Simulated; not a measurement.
# Ti$_{24}$Cl: single-point calculation (part 1 of 2)

- system: Ti$_{24}$Cl (slab, 25 atoms in the cell)
- method: DFT LDA, scalar-relativistic, plane waves, PAW, no spin polarisation

The structure derives from an entry of the Crystallography Open Database. It belongs to a series of runs on one base structure; here: Cl at a top Ti site. Figures and captions count atoms from 1; the log counts them from 0 in places.

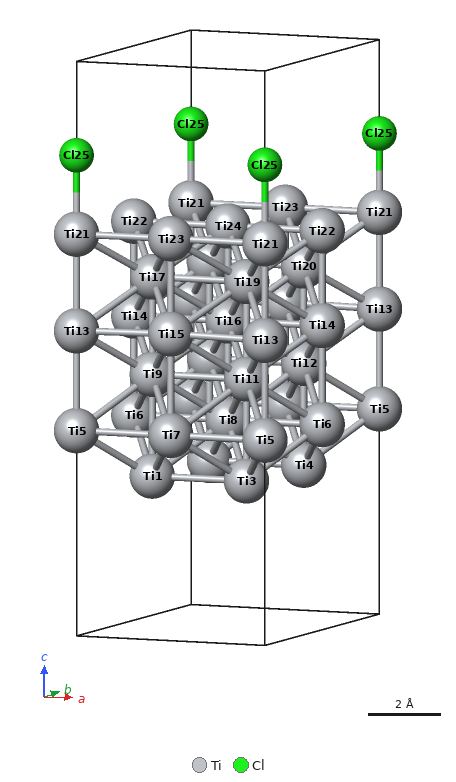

The structure as given in the input (ball-and-stick view of the cell of the calculation, with the vacuum cut short, seen slightly off an axis; atoms are numbered from 1 in the order of the input). An atom can appear more than once, as a periodic image. Near neighbours in the periodic cell (some may lie outside the picture): Ti has 7 Ti at 2.67 to 2.87 Å; Ti has 11 Ti at 2.75 to 2.87 Å; Ti has 12 Ti at 2.67 to 2.87 Å; Ti has 1 Cl at 2.22 Å and 7 Ti at 2.73 to 2.87 Å; Cl has 1 Ti at 2.22 Å.

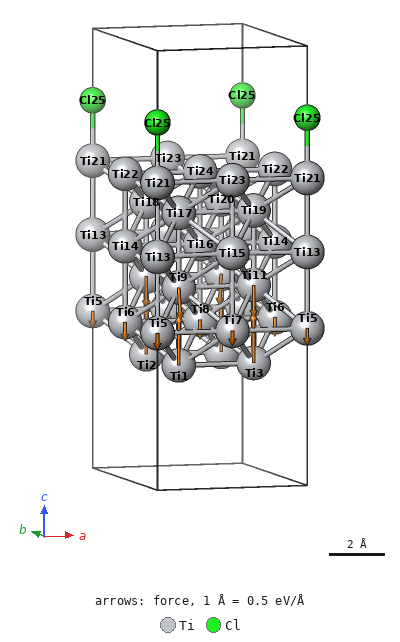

Forces on the atoms as orange arrows (ball-and-stick view of the cell of the calculation, with the vacuum cut short, seen slightly off an axis; atoms are numbered from 1 in the order of the input); the smallest are left out. The largest act on Ti1, Ti2, Ti3, Ti4 (0.95 eV/Å); Ti9, Ti10, Ti11, Ti12 (0.60 eV/Å); Ti8 (0.38 eV/Å); Ti6 (0.36 eV/Å), among others. The geometry is not a stationary point of this energy.

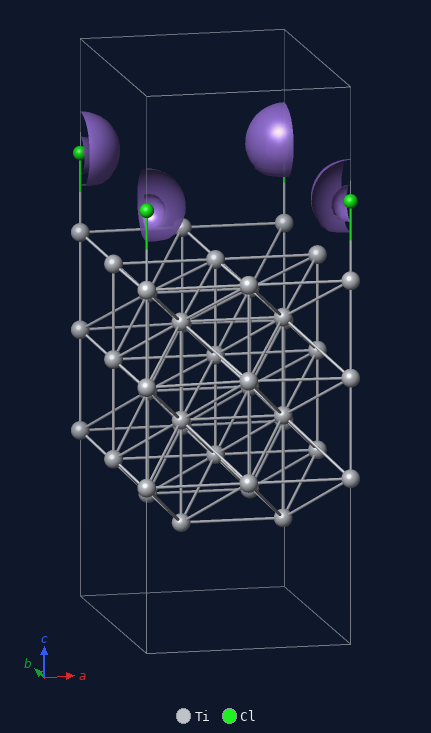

Isosurface of the electron localisation function at 0.8 (purple), seen slightly off an axis. Core shells and regions of very low density are left out. Sticks mark near contacts. Along the contacts the grid gives the following. Ti–Cl (2.22 Å): the ELF is about 0.40 at the midpoint (no shared pair; the contact is polar). Ti–Ti (2.67 Å): the ELF is about 0.20 at the midpoint (no localised pair between them). In a PAW calculation such maps are meaningful between the atoms, not at the nuclei.

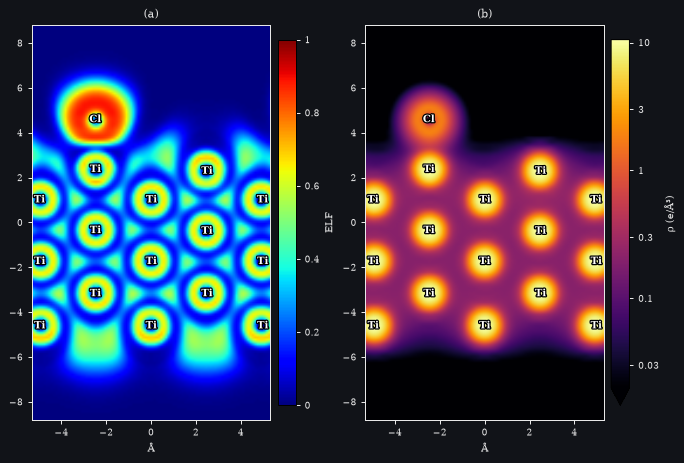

(a) ELF; (b) valence charge density (pseudo) on the (110) plane of the calculation cell, a cut from vacuum to vacuum. The section cuts through Ti and Cl sites. Ti–Cl (2.22 Å): the density is about 0.64 e/Å³ at the midpoint; the ELF is about 0.40 at the midpoint; no shared pair; the contact is polar. Ti–Ti (2.68 Å): the density is about 0.27 e/Å³ at the midpoint; the ELF is about 0.20 at the midpoint; no shared electron pair. Ti–Ti (2.73 Å): ρ at the midpoint is about 0.22 e/Å³; the ELF is about 0.15 at the midpoint (no localised pair between them). Ti–Ti (2.82 Å): ρ is about 0.21 e/Å³ halfway; the ELF is about 0.20 at the midpoint; no shared electron pair. Ti–Ti (2.82 Å): ρ at the midpoint is about 0.21 e/Å³; the ELF is about 0.20 at the midpoint (no shared electron pair). The density dies away to nearly zero in the vacuum. The strong features right at Ti lie inside the PAW spheres (semicore, d or f shells) and say nothing about bonding.

These pictures come from the run below.

### Input
```yaml
crystal:
  lattice:
    - [5.74170706, 0.0, 0.0]
    - [0.0, 8.12, 0.0]
    - [0.0, 0.0, 26.7971337544]
  atoms:
    - { symbol: Ti, position: [0.25, 0.25, 0.3171981033] }
    - { symbol: Ti, position: [0.25, 0.75, 0.3171981033] }
    - { symbol: Ti, position: [0.75, 0.25, 0.3171981033] }
    - { symbol: Ti, position: [0.75, 0.75, 0.3171981033] }
    - { symbol: Ti, position: [0.0, 0.0, 0.37076453] }
    - { symbol: Ti, position: [0.0, 0.5, 0.37076453] }
    - { symbol: Ti, position: [0.5, 0.0, 0.37076453] }
    - { symbol: Ti, position: [0.5, 0.5, 0.37076453] }
    - { symbol: Ti, position: [0.25, 0.25, 0.4243309566] }
    - { symbol: Ti, position: [0.25, 0.75, 0.4243309566] }
    - { symbol: Ti, position: [0.75, 0.25, 0.4243309566] }
    - { symbol: Ti, position: [0.75, 0.75, 0.4243309566] }
    - { symbol: Ti, position: [0.0, 0.0, 0.4758294917] }
    - { symbol: Ti, position: [0.0, 0.5, 0.4749614622] }
    - { symbol: Ti, position: [0.5, 0.0, 0.4776102907] }
    - { symbol: Ti, position: [0.5, 0.5, 0.4747834891] }
    - { symbol: Ti, position: [0.2499148985, 0.251781017, 0.526852441] }
    - { symbol: Ti, position: [0.2499148985, 0.748218983, 0.526852441] }
    - { symbol: Ti, position: [0.7500851015, 0.251781017, 0.526852441] }
    - { symbol: Ti, position: [0.7500851015, 0.748218983, 0.526852441] }
    - { symbol: Ti, position: [0.0, 0.0, 0.5775416337] }
    - { symbol: Ti, position: [0.0, 0.5, 0.5747391701] }
    - { symbol: Ti, position: [0.5, 0.0, 0.5778067497] }
    - { symbol: Ti, position: [0.5, 0.5, 0.5746231316] }
    - { symbol: Cl, position: [0.0, 0.0, 0.6604817792] }
basis:
  ecutwfc: 420.0
  fft_grid_basis: typed
kpoints:
  mp_grid: { grid: [10, 8, 1] }
hamiltonian:
  xc: lda
  pseudopotentials: { kind: paw }
scf:
  occupations: { method: gaussian, width: 0.1 }
output:
  forces: true
  eigenvalues: true
  band_densities:
    - { e_range: [-2.0, -1.0] }
    - { e_range: [-1.0, -0.5] }
    - { e_range: [-0.5, -0.25] }
    - { e_range: [-0.25, 0.0] }
    - { e_range: [0.0, 0.25] }
    - { e_range: [0.25, 0.5] }
    - { e_range: [0.5, 1.0] }
    - { e_range: [1.0, 1.5] }
  band_residual_tolerance: 1.0e-05
  write_potential: true
  elf: true
  write_density: true
  volumetric_format: npy
efield:
  axis: 3
  dipole_correction: true
  ramp_width: 0.04
checkpoint:
  read: start.run
  write: ck
  compress: false
  write_wavefunctions: false
  write_every: 100000
```

Launched with:
```bash
dft run input.yaml --threads 4 --pin off --max-ram 8847MiB --backend cpu --events-out ev --progress --plain --runs-dir out
```

### What the program printed
```
Warning: checkpoint.read: spin treatment differs: saved collinear, current unpolarized; the saved charge density seeds this run and the saved magnetisation is not carried: this deck is unpolarised; the saved density holds an absolute magnetisation of 2.1e-4 μB; saved orbitals and DFT+U occupations are not carried; the saved PAW projector densities are carried summed over spin
Engine: dft, x86_64-unknown-linux-gnu
Pseudopotentials: kind: paw
Pseudopotential: Ti, paw, valence charge 12, recommended cutoff 420 eV (normal), Ti.paw
Pseudopotential: Cl, paw, valence charge 7, recommended cutoff 420 eV (normal), Cl.paw
Functional definition: SPW92
  exchange = slater_x
  correlation = pw_c
Crystal: 25 atoms, lattice volume = 1249.354 Å³
Basis set: ecut = 420 eV, 24461 PW (Γ)
Bands: 177, of which v1, the nominal top of the filled ones, is band 148 counted from 1 (147 counted from 0)
Symmetry: 4 space group operations
Space group: Pmm2 (ITA 25), of the structure as read, at distance tolerance 1.1e-4 Å
k-points: 30 of 80
Non-local potential: Ti, projectors of the file, l = 0: 3, l = 1: 2, l = 2: 3, l = 3: 1
Non-local potential: Cl, projectors of the file, l = 0: 2, l = 1: 2, l = 2: 2
PAW form: soft (Blöchl's): semilocal exchange-correlation on the pseudo side does not see the compensation charge
PAW frozen core: Ti, regenerated for the run's functional, and the local potential with it (the file was generated under x = pbe(κ = 0.804, μ = 0.2195149727645171), c = pbe(β = 0.06672455060314922))
PAW frozen core: Cl, regenerated for the run's functional, and the local potential with it (the file was generated under x = pbe(κ = 0.804, μ = 0.2195149727645171), c = pbe(β = 0.06672455060314922))
PAW one-centre angular grid: Ti, 590 points (default); XC on 64 Gauss nodes
PAW one-centre angular grid: Cl, 110 points (default); XC on 64 Gauss nodes
Initial density: read from a saved state, or passed on in memory by an earlier SCF of this step, an earlier step, the calling program or the single point that the run made first
Initial wavefunctions: pseudopotential atomic-orbital guess
Functional: x = slater, c = lda
iter 1 solved again at ethr=4.47e-6 eV; its pass at ethr=3.10e-3 eV (dr2=1.32e-2 eV) is discarded
SCF iter   1: F=—  HF=-59839.970411 eV  |F-HF|=—  |Δ(HF+E_count)|=         —  Δρ=3.82e-4  dr2=1.14e-2  ethr=4.47e-6  p=-0.270 e·Å  D=-3.91e-2 V/Å  ΔV_dip=1.05 eV  dr2_dipole=3.14e-3  V_vac-E_F(+/−)=4.53/3.48 eV  ⟨swp⟩=6.0  Hψ=40579  notcnv=0
efield: sawtooth ramp at fractional position 0.9800 (handed on by an earlier solve), width 0.0400; the density the first Hamiltonian is built on has a dipole p = -0.270 e·Å; the dipole correction subtracts the counter field D = -3.91e-2 V/Å, which shifts the + side's vacuum level by +1.05 eV against the − side's; the planar-averaged density in the ramp window peaks in size at 2.9e-6 e/Å³
preconditioner: auto → LDOS  [metal: Δε(μ)=0.003 eV  Ē_g=2.545 eV  σ=0.100 eV  W_gap=0.02  n_scr=204 (ndim 8)  ℏωp=10.7 eV  f_vac=0.589  D(μ)=32.86/eV (n_scr^D=208)  β→1.0]
SCF iter   2: F=—  HF=-59839.970010 eV  |F-HF|=—  |Δ(HF+E_count)|=   4.02e-4  Δρ=1.87e-4  dr2=1.17e-3  ethr=3.85e-6  p=-0.266 e·Å  D=-3.85e-2 V/Å  ΔV_dip=1.03 eV  dr2_dipole=2.70e-4  V_vac-E_F(+/−)=4.53/3.49 eV  ⟨swp⟩=1.5  Hψ=5423  notcnv=0
SCF iter   3: F=—  HF=-59839.969959 eV  |F-HF|=—  |Δ(HF+E_count)|=   5.08e-5  Δρ=4.47e-5  dr2=3.40e-5  ethr=3.98e-7  p=-0.266 e·Å  D=-3.85e-2 V/Å  ΔV_dip=1.03 eV  dr2_dipole=1.79e-6  V_vac-E_F(+/−)=4.53/3.49 eV  ⟨swp⟩=2.0  Hψ=6549  notcnv=0
SCF iter   4: F=—  HF=-59839.969659 eV  |F-HF|=—  |Δ(HF+E_count)|=   3.00e-4  Δρ=1.45e-5  dr2=4.71e-6  ethr=1.15e-8  p=-0.266 e·Å  D=-3.85e-2 V/Å  ΔV_dip=1.03 eV  dr2_dipole=4.67e-7  V_vac-E_F(+/−)=4.53/3.49 eV  ⟨swp⟩=2.9  Hψ=9395  notcnv=0
SCF iter   5: F=—  HF=-59839.969660 eV  |F-HF|=—  |Δ(HF+E_count)|=   1.69e-6  Δρ=5.35e-6  dr2=3.77e-7  ethr=1.60e-9  p=-0.266 e·Å  D=-3.85e-2 V/Å  ΔV_dip=1.03 eV  dr2_dipole=3.15e-9  V_vac-E_F(+/−)=4.53/3.50 eV  ⟨swp⟩=2.2  Hψ=8050  notcnv=0
SCF iter   6: F=-59839.969661 eV  HF=-59839.969661 eV  |F-HF|=5.40e-8  |Δ(HF+E_count)|=   3.72e-7  Δρ=1.36e-6  dr2=2.45e-8  ethr=3.39e-11  p=-0.266 e·Å  D=-3.85e-2 V/Å  ΔV_dip=1.03 eV  dr2_dipole=4.62e-9  V_vac-E_F(+/−)=4.53/3.50 eV  ⟨swp⟩=28.3  Hψ=47450  notcnv=0
SCF 1 converged in 6 iterations: F = -59839.969661 eV  dr2 = 2.45e-8
  greatest PAW one-centre occupation: 0.999 electrons in one spin orbital (limit 2), on the Ti atom at site 13 (counted from 0), in its partial waves of l = 0
NSCF: frozen V_eff on 30 k-points
efield: sawtooth ramp at fractional position 0.9800 (kept from the solve that this one continues, or follows in the run), width 0.0400; the density the first Hamiltonian is built on has a dipole p = -0.266 e·Å; the dipole correction subtracts the counter field D = -3.85e-2 V/Å, which shifts the + side's vacuum level by +1.03 eV against the − side's; the planar-averaged density in the ramp window peaks in size at 2.9e-6 e/Å³
WARN: The output density's exchange-correlation potential varies sharply where the density is thin. Do not read a vacuum level from v_tot or v_xc, or from such a field of the output density. On a cell that repeats whose density bears no net charge and no dipole along the vacuum's axis use v_es (v_loc + v_h of the components); under efield.dipole_correction with no amplitude use v_es + v_field, which holds any external_charges[].barrier, or the levels of the report's work_function block, which leave it out; under a non-zero efield.amplitude the vacuum is tilted and has no level; on a cell that repeats and bears such a dipole with no correction it is tilted too, and efield.dipole_correction with no amplitude gives each side of its ramp a level where efield: is served; in a cell that repeats whose density bears a net charge (total_charge, or a fill off its count) it is curved and has none; of a slab under crystal.periodic whose density bears no net charge use v_es, which has a level on each side, short of where the two are joined; of another it falls or rises all the way out and has none; of a slab beside external_charges read slab_vacuum_level instead, which it has where they leave it neutral. The grid or the basis barely resolves most such structure, and the values can differ between equally converged runs; as a rule a tighter scf.convergence.dr2_threshold does not remove it. Where the density itself ripples (under the LDA too) a higher basis.ecutwfc lessens it. The files hold the spikes' plane waves up to the density's cutoff. Files: v_tot_of_output_density and the like, and their columns of v_z.tsv (output.write_potential); v_xc_of_output_density and the like, and their columns of v_comp_z.tsv (output.write_potential_components). Measured: with its Gaussian average of σ = 0.25 Å subtracted twice, the exchange-correlation potential is over 0.1 eV at 202 of the grid points where the equally averaged density (valence and model cores) is under 1e-3 e/Å³, and 0.184 eV at the most among them, at an averaged density of 1.2e-5 e/Å³. The input density's (outcome.potential() and, of a run that writes arrays, v_tot and v_xc) is over 0.1 eV, so measured, at 202 points of its own thin density, 0.185 eV at the most. See output.write_potential in the manual, Limitations
SCF converged after 6 iterations
Free energy (F): -59839.969661 eV
Harris-Foulkes:  -59839.969661 eV  (|F-HF|=5.40e-8)
Internal energy: -59839.805231 eV  (E = F + TS)
E sigma→0 (E₀):  -59839.887446 eV
Entropy (-TS):   -0.164429 eV (-6.577 meV/atom)
Fermi energy:    1.865088 eV
Dipole field:    D = -0.038462 V/Å  (p = -0.265553 e·Å, saw-weighted, corrected)
Work function:   Φ+ = 4.5266 eV   Φ− = 3.4959 eV
Levels:          The Fermi level and band energies are counted from a zero that moves with the ramp; work functions are not
--- Per-component energies (eV) ---
  E_band       = -7027.719509
  E_kinetic    = 6700.595717
  E_local      = -364221.906730  (includes V_loc(G=0)·N_el)
  E_nonlocal   = 336.900612
  E_hartree    = 178662.731210
  E_xc         = -2412.166063
  E_vxc        = -3023.051044  (∫ρ·V_xc dr)
  E_paw        = -24609.242444  (= ΣΔE_a)
  E_vpaw       = -4131.621961  (= ΣTr[D̂ρ^β])
  E_aug_tail   = 0.002507  (compensation charges beyond the density's cutoff)
  E_efield     = 0.005107  (sawtooth field / dipole correction)
  E_vefield    = -14.112779  (∫n·V_field dr)
  E_ewald      = 145695.261552
  E_core_change = 8.013300  (= ΣΔE_core)
  E_smearing   = -0.164429  (= −TS)
  E_closure    = 0.000000  (closes the sum)
  Σ components = -59839.969661   (vs F -59839.969661, Δ=0.00e0)
```

Timing: the run behind this (25 atoms in its input) took 7.6 min on 4 threads of Intel Xeon 6975P-C (Granite Rapids), with a peak memory of 7.5 GiB. The host was shared with other jobs. The program was a development build.
